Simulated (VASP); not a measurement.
# TiO₂: density of states by element and shell

Rutile (TiO₂) (space group P4₂/mnm, No. 136); a = 4.554 Å and c = 2.922 Å. Calculated in VASP with the LDA functional (7 × 7 × 11 k-points). The curves are smoothed (Gaussian, σ = 0.1 eV). Projections count the spheres around the atoms, so they don't add up to the total; percentages are shares of the projected part. Zero is the top of the valence band.

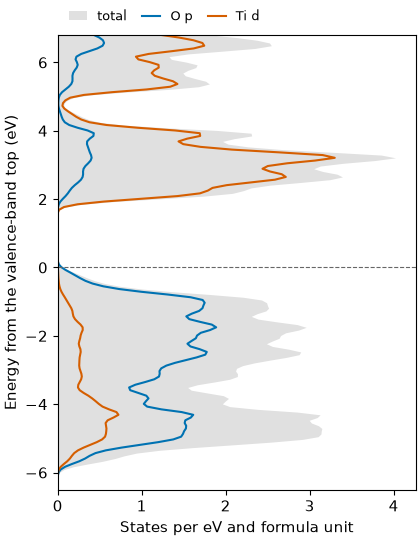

## Read from the plot

1. What are the highest filled states made of?
2. What are the lowest empty states made of?
3. Read off the gap.
4. Where in the plot is the highest peak of filled states, and what makes it?

## Answers

1. Nearly all O p (94 %), counted over the uppermost 1 eV.
2. Mostly Ti d (89 %), counted over 1.5 eV from the edge.
3. About 1.8 eV.
4. Near −4.7 eV; mainly O p (67 %) with Ti d (25 %).

LDA as a rule gives too small a gap. The cell's volume is 3 % below the measured one.

Cost of the run (VASP, SCF and DOS, LDA, TiO2, 6 atoms, k-mesh 7×7×11, cutoff 520 eV): 19 s of wall time on 4 MPI ranks of Intel Xeon 6975P-C (Granite Rapids), shared host.
